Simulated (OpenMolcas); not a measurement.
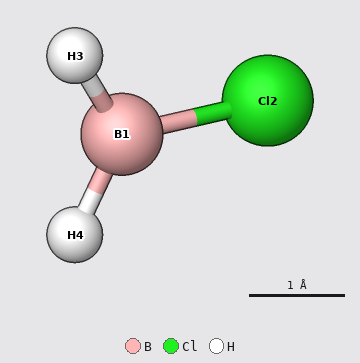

The structure (ball-and-stick view, seen at a tilt; atoms are numbered from 1 in the order of the input).

**Run report: BH2Cl (charge +1), single-point calculation**

System: BH2Cl, charge +1, multiplicity 2.
Method: MC-PDFT (tPBE)/def2-TZVP (OpenMolcas 26.06).

The geometry is that of the parent species in another charge or spin state. The geometry comes from this level: PBE0-D4/def2-TZVP.

Input file
```
>>> EXPORT MOLCAS_PRINT=2

&GATEWAY
  BASLIB = $CurrDir
  COORD
  4
  angstrom
  B       -0.116700       0.021700      -0.075300
  Cl       1.365000      -0.395300       0.721200
  H       -1.106200      -0.559500       0.240400
  H       -0.086600       0.872800      -0.906600
  BASIS = def2-TZVP
  GROUP = NoSym

&SEWARD

&RASSCF
  FILEORB = $CurrDir/step2.RasOrb
  SPIN = 2
  NACTEL = 11 0 0
  INACTIVE = 6
  RAS2 = 10
  ORBLISTING = Nothing
  ORBAPPEAR = Compact

&MCPDFT
  KSDFT = T:PBE
```

Run on 1 thread of Arm Neoverse V1, 24 GiB of memory available, shared host.

Command:
```bash
export MOLCAS_MEM=1860
pymolcas step7.input > step7.log
```

Log
```
--- Start Module: gateway ---

                                              &GATEWAY

                       available to each process: 1.9 GB of memory, 1 thread

 Basis Set     1 Label: B.DEF2-TZVP
 Basis set is read from library:.
 basistype.tbl is not found

 Basis Set     2 Label: CL.DEF2-TZVP
 Basis set is read from library:.
 basistype.tbl is not found

 Basis Set     3 Label: H.DEF2-TZVP
 Basis set is read from library:.
 basistype.tbl is not found

++    Symmetry information:
      ---------------------

                    Character Table for C1

                             E
                    a        1  x, y, xy, Rz, z, xz, Ry, yz, Rx, I
--

++    Basis set information:
      ----------------------

      Basis set label: B.DEF2-TZVP.........

      Electronic valence basis set:
      ------------------
      Associated Effective Charge   5.000000 au
      Associated Actual Charge      5.000000 au
      Nuclear Model: Point charge

      Shell  nPrim  nBasis  Cartesian Spherical Contaminant
         s      11       5        X
         p       6       3        X
         d       2       2                 X
         f       1       1                 X

      Basis set label: CL.DEF2-TZVP.........

      Electronic valence basis set:
      ------------------
      Associated Effective Charge  17.000000 au
      Associated Actual Charge     17.000000 au
      Nuclear Model: Point charge

      Shell  nPrim  nBasis  Cartesian Spherical Contaminant
         s      14       5        X
         p       9       5        X
         d       3       2                 X
         f       1       1                 X

      Basis set label: H.DEF2-TZVP.........

      Electronic valence basis set:
      ------------------
      Associated Effective Charge   1.000000 au
      Associated Actual Charge      1.000000 au
      Nuclear Model: Point charge

      Shell  nPrim  nBasis  Cartesian Spherical Contaminant
         s       5       3        X
         p       1       1        X
--

++    Molecular structure info:
      -------------------------

                    ************************************************
                    **** Cartesian Coordinates / bohr, angstrom ****
                    ************************************************

     Center  Label                x              y              z                     x              y              z
        1      B1              -0.220531       0.041007      -0.142296             -0.116700       0.021700      -0.075300
        2      CL2              2.579476      -0.747009       1.362870              1.365000      -0.395300       0.721200
        3      H3              -2.090415      -1.057302       0.454290             -1.106200      -0.559500       0.240400
        4      H4              -0.163650       1.649353      -1.713226             -0.086600       0.872800      -0.906600

                    ***************************************
                    *    InterNuclear Distances / bohr    *
                    ***************************************

               1 B1            2 CL2           3 H3            4 H4
    1 B1       0.000000
    2 CL2      3.275139        0.000000
    3 H3       2.249147        4.767566        0.000000
    4 H4       2.248962        4.767563        3.966929        0.000000

                    *******************************************
                    *    InterNuclear Distances / angstrom    *
                    *******************************************

               1 B1            2 CL2           3 H3            4 H4
    1 B1       0.000000
    2 CL2      1.733129        0.000000
    3 H3       1.190198        2.522887        0.000000
    4 H4       1.190100        2.522886        2.099209        0.000000

                    **************************************
                    *    Valence Bond Angles / degree    *
                    **************************************
                          Atom centers                 Phi
                      3 H3       1 B1       4 H4       123.75
--

            Nuclear Potential Energy             37.78301597 au

--- Stop Module: gateway /rc=_RC_ALL_IS_WELL_ ---

--- Start Module: seward ---

                                              &SEWARD

                       available to each process: 1.9 GB of memory, 1 thread

               SEWARD will generate:
                  Multipole Moment integrals up to order  2
                  Kinetic Energy integrals
                  Nuclear Attraction integrals (point charge)
                  One-Electron Hamiltonian integrals
                  Velocity integrals
                  Orbital angular momentum around (  1.7815  -0.5224   0.9339 )
                  Velocity quadrupole around (  1.7815  -0.5224   0.9339 )
                  Two-Electron Repulsion integrals

                   Integrals are discarded if absolute value <: 1.00E-14
                   Integral cutoff threshold is set to       <: 1.00E-16

            Nuclear Potential Energy             37.78301597 au

      Basis set specifications :
      Symmetry species         a
      Basis functions           80

--- Stop Module: seward /rc=_RC_ALL_IS_WELL_ ---
--- Module seward spent 1 second ---

--- Start Module: rasscf ---

                                              &RASSCF

                       available to each process: 1.9 GB of memory, 1 thread

      Header of the ONEINT file:
      --------------------------

      OrdInt status: non-squared

      Cartesian coordinates in angstrom:
      -----------------------------------------------------
      No.  Label        X            Y            Z
      -----------------------------------------------------
       1   B1        -0.11670000   0.02170000  -0.07530000
       2   CL2        1.36500000  -0.39530000   0.72120000
       3   H3        -1.10620000  -0.55950000   0.24040000
       4   H4        -0.08660000   0.87280000  -0.90660000
      -----------------------------------------------------
      Nuclear repulsion energy =   37.78301597

++    Wave function specifications:
      -----------------------------

      Number of closed shell electrons          12
      Number of electrons in active shells      11
      Max number of holes in RAS1 space          0
      Max nr of electrons in RAS3 space          0
      Number of inactive orbitals                6
      Number of active orbitals                 10
      Number of secondary orbitals              64
      Spin quantum number                      0.5
      State symmetry                             1
--

++    Orbital specifications:
      -----------------------

      Symmetry species                           1
                                                 a
      Frozen orbitals                            0
      Inactive orbitals                          6
      Active orbitals                           10
      RAS1 orbitals                              0
      RAS2 orbitals                             10
      RAS3 orbitals                              0
      Secondary orbitals                        64
      Deleted orbitals                           0
      Number of basis functions                 80
--

++    CI expansion specifications:
      ----------------------------

      Number of CSFs                         27720
      Number of determinants                 52920
      Number of root(s) required                 1
      Root chosen for geometry opt.              1
      CI root used                               1

      highest root included in the CI            1
      max. size of the explicit Hamiltonian    200
--

++    Optimization specifications:
      ----------------------------

      RASSCF algorithm: Conventional
      Maximum number of macro iterations       200
      Maximum number of SX iterations          100
      Threshold for RASSCF energy            1.000E-08
      Threshold for max MO rotation          1.000E-01
      Threshold for max BLB element          1.000E-04
      Level shift parameter                  5.000E-01
      Make Quasi-Newton update
--

      The MO-coefficients are taken from the file:
      step2.RasOrb
      Title: RASSCF average (pseudo-natural) orbitals

      Total molecular charge    1.00

      ************************************************************************************************************************
      *                                            Wave function control section                                             *
      ************************************************************************************************************************

                                         RASSCF iterations: Energy and convergence statistics
                                         ----------------------------------------------------

          iter iter root      energy       change     param      element    value   shift minimum  type update hh:mm:ss
 Nr of preliminary CI iterations:   5
        1   1    6    1  -485.07328790    0.00E+00  -3.95E-04    5  12 1 -5.25E-04*  0.00   0.00    SX    NO    0:00:00
        2   1    5    1  -485.07328804   -1.47E-07* -1.42E-04   10  61 1 -3.96E-05   0.00   0.00    SX    NO    0:00:00
        3   1    4    1  -485.07328805   -8.69E-09   4.75E-05    4  78 1  1.15E-05   0.00   0.00    SX    NO    0:00:00
        4   6    5    1  -485.07328901   -9.58E-07* -1.43E-04    5  12 1  3.31E-04*  0.00   0.00    SX    NO    0:00:00
        5   4    5    1  -485.07328907   -6.50E-08*  1.96E-04    5  12 1  1.26E-04*  0.00   1.38    QN   YES    0:00:00
        6   4    4    1  -485.07328909   -1.25E-08*  1.32E-04    5  12 1 -1.48E-05   0.00   1.21    QN   YES    0:00:00
        7   1    4    1  -485.07328909   -1.76E-09   2.94E-05    5  12 1 -3.92E-05   0.00   0.93    QN   YES    0:00:00
      Convergence after  7 iterations
        8   2    4    1  -485.07328909   -1.57E-09   2.94E-05    5  12 1  3.51E-06   0.00   0.93    QN   YES    0:00:00

      ************************************************************************************************************************
                                                      Wave function printout:
                       occupation of active orbitals, and spin coupling of open shells (u,d: Spin up or down)
      ************************************************************************************************************************

      Note: transformation to natural orbitals
      has been made, which may change the order of the CSFs.

      printout of CI-coefficients larger than  0.05 for root  1
      energy=    -485.073289
      conf/sym  1111111111     Coeff  Weight
             1  22222u0000   0.97618 0.95293
           110  u2222d0u00   0.05156 0.00266
           332  22202u2000   0.05458 0.00298
           628  20222u0020   0.06676 0.00446
           995  2u2u2ud0d0  -0.06192 0.00383

      Natural orbitals and occupation numbers for root  1
      sym 1:   1.988353   1.962358   1.999506   1.972532   1.993852   1.000133   0.023495   0.017495   0.026685   0.015591

      ************************************************************************************************************************
      *                                                    Final results                                                     *
      ************************************************************************************************************************

++    Final optimization conditions:
      ------------------------------

      Average CI energy                            -485.07328909
      RASSCF energy for state  1                   -485.07328909
      Super-CI energy                                -0.00000000
      RASSCF energy change                            0.00000000
      Max change in MO coefficients              -2.344E-05
      Max non-diagonal density matrix element     2.942E-05
      Maximum BLB matrix element                  3.514E-06
      (orbital pair   5,  12 in symmetry   1)
      Norm of electronic gradient            1.315E-05
--

      Final state energy(ies):
      ------------------------

::    RASSCF root number  1 Total energy:   -485.07328909
      Von Neumann Entropy (Root   1) =  0.83252

      Mulliken population analysis for root number:  1
      -----------------------------------------------

++    Molecular charges:
      ------------------

      Mulliken charges per centre
      ---------------------------

                B1      CL2     H3      H4
      Total    4.9023 16.4536  0.8220  0.8220

      N-E      0.0977  0.5464  0.1780  0.1780

      Total electronic charge=   23.000000

      Total            charge=    1.000000
--

      Expectation values of various properties for root number:  1
      -----------------------------------------------------------

++    Molecular properties:
      ---------------------

      Charge (e):
                      =    1.0000
      Dipole Moment (debye):
      Origin of the operator (angstrom)=    0.9427   -0.2765    0.4942
                   X= -1.2673E+00               Y=  3.5662E-01               Z= -6.8122E-01           Total=  1.4823E+00
      Center of Charge (angstrom)
                     X=    0.67889286               Y=   -0.20221687               Z=    0.35238605
      Quadrupole Moment (debye*angstrom):
      Origin of the operator (angstrom)=    0.9427   -0.2765    0.4942
                  XX= -1.1891E+01              XY= -7.7943E-01              XZ=  1.9261E+00              YY= -1.5458E+01
                  YZ= -1.0742E+00              ZZ= -1.4782E+01
      In traceless form (debye*angstrom)
                  XX=  3.2292E+00              XY= -1.1691E+00              XZ=  2.8892E+00              YY= -2.1217E+00
                  YZ= -1.6113E+00              ZZ= -1.1075E+00
--

      Mulliken spin population analysis for root number:  1
      ---------------------------------------------------

++    Molecular charges:
      ------------------

      Mulliken spin population per centre
      ---------------------------

                B1      CL2     H3      H4
      Total    0.0473  0.8710  0.0409  0.0408

      Total electronic spin=    1.000000
--

      Average orbitals are written to the RASORB file
      Natural orbitals for root   1 are written to the RASORB.1 file
      Spin density orbitals for root   1 are written to the SPDORB.1 file

--- Stop Module: rasscf /rc=_RC_ALL_IS_WELL_ ---
--- Module rasscf spent 5 seconds ---

--- Start Module: mcpdft ---

                                              &MCPDFT

                       available to each process: 1.9 GB of memory, 1 thread

 ###############################################################################
 ###    WARNING: Deprecation warning: KSDF should be replaced                ###
 ###    with FUNC keyword                                                    ###
 ###############################################################################

++    Wave function specifications:
      -----------------------------

      Number of closed shell electrons          12
      Number of electrons in active shells      11
      Max number of holes in RAS1 space          0
      Max nr of electrons in RAS3 space          0
      Number of inactive orbitals                6
      Number of active orbitals                 10
      Number of secondary orbitals              64
      Spin quantum number                      0.5
      State symmetry                             1
      Number of CSFs                         27720
      Number of RASSCF root(s) available         1
--

++    Orbital specifications:
      -----------------------

      Symmetry species                           1
                                                 a
      Frozen orbitals                            0
      Inactive orbitals                          6
      Active orbitals                           10
      RAS1 orbitals                              0
      RAS2 orbitals                             10
      RAS3 orbitals                              0
      Secondary orbitals                        64
      Deleted orbitals                           0
      Number of basis functions                 80
--

++    MCPDFT specifications:
      ----------------------

      Cholesky decomposition                     Off
      Type of calculation                        MC-PDFT
      On-Top Functional                          T:PBE
      Exchange scaling factor                    1.00
      Correlation scaling factor                 1.00
      Wave function energy weight                0.00
--

      Numerical integration parameters
      --------------------------------
      Radial quadrature type:                         MHL
      Size of radial grid:                            75
      Lebedev angular grid:                           29
      Angular grid pruned with the crowding factor:  3.00E+00
                                 and fading factor:  6.00E+00
      Screening threshold for integral computation:   1.00E-11
      Radial quadrature accuracy:                     1.00E-25
      Maximum batch size:                             128
      AO values are stored on disk

++    DFT functional specifications:
      ------------------------------
      Using Libxc version: 6.2.2
      Please cite the following reference:
      S. Lehtola, C. Steigemann, M. J.T. Oliveira, and M. A.L. Marques.,  SoftwareX 7, 1–5 (2018) doi:10.1016/j.softx.2017.11.002

      * Perdew, Burke & Ernzerhof
        - J. P. Perdew, K. Burke, and M. Ernzerhof.,  Phys. Rev. Lett. 77, 3865 (1996) doi:10.1103/PhysRevLett.77.3865
        - J. P. Perdew, K. Burke, and M. Ernzerhof.,  Phys. Rev. Lett. 78, 1396 (1997) doi:10.1103/PhysRevLett.78.1396
      * Perdew, Burke & Ernzerhof
        - J. P. Perdew, K. Burke, and M. Ernzerhof.,  Phys. Rev. Lett. 77, 3865 (1996) doi:10.1103/PhysRevLett.77.3865
        - J. P. Perdew, K. Burke, and M. Ernzerhof.,  Phys. Rev. Lett. 78, 1396 (1997) doi:10.1103/PhysRevLett.78.1396
--
   File JOBOLD not found -- use JOBIPH.
      The MO-coefficients are taken from the file:
      JOBIPH
 Reference MC-SCF energies taken from JOBIPH

++    MC-PDFT RESULTS, STATE 0001
      ---------------------------

      MCSCF reference energy                                             -485.07328909

      Integrated total density:                                                 23.000
      Integrated alpha density before functional transformation:                12.000
      Integrated  beta density before functional transformation:                11.000
      Integrated alpha density  after functional transformation:                12.848
      Integrated  beta density  after functional transformation:                10.152
      Integrated alpha tau     before functional transformation:                 0.000
      Integrated  beta tau     before functional transformation:                 0.000
      Integrated alpha tau      after functional transformation:                 0.000
      Integrated  beta tau      after functional transformation:                 0.000
      NOTE:
      Densities after transformation are intermediate quantities
      and should not be interpreted as real spin densities

      Exchange energy scaling factor                                          1.000000
      Correlation energy scaling factor                                       1.000000

      Integrated alpha exchange energy                                      -16.570963
      Integrated beta  exchange energy                                      -15.138891
      Integrated  correlation   energy                                       -0.813609

      Nuclear Repulsion energy                                             37.78301597
      CASSCF contribution energy                                         -453.06379684
      On-top energy                                                       -32.52346235

      Total MCPDFT energy for state   1                                  -485.58725919
--

::    MCPDFT root number  1 Total energy:   -485.58725919

--- Stop Module: mcpdft /rc=_RC_ALL_IS_WELL_ ---
--- Module mcpdft spent 1 second ---

.##################.
.# Happy landing! #.
.##################.

    Timing: Wall=8.50 User=7.09 System=1.40
```

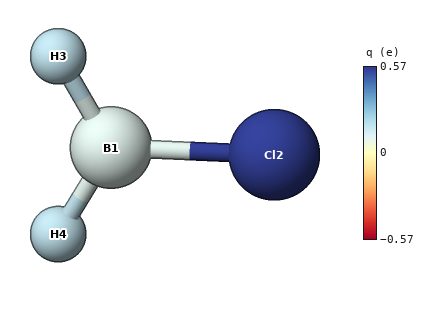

Mulliken charges, as the colour of each atom (ball-and-stick view, seen at a tilt; atoms are numbered from 1 in the order of the input). By element: B +0.10, Cl +0.55 and H +0.18 e.

Summary

- outcome: converged
- total energy: −485.587259 hartree
- basis functions: 80
- wall time: 9 s
- peak memory: 0.45 GiB
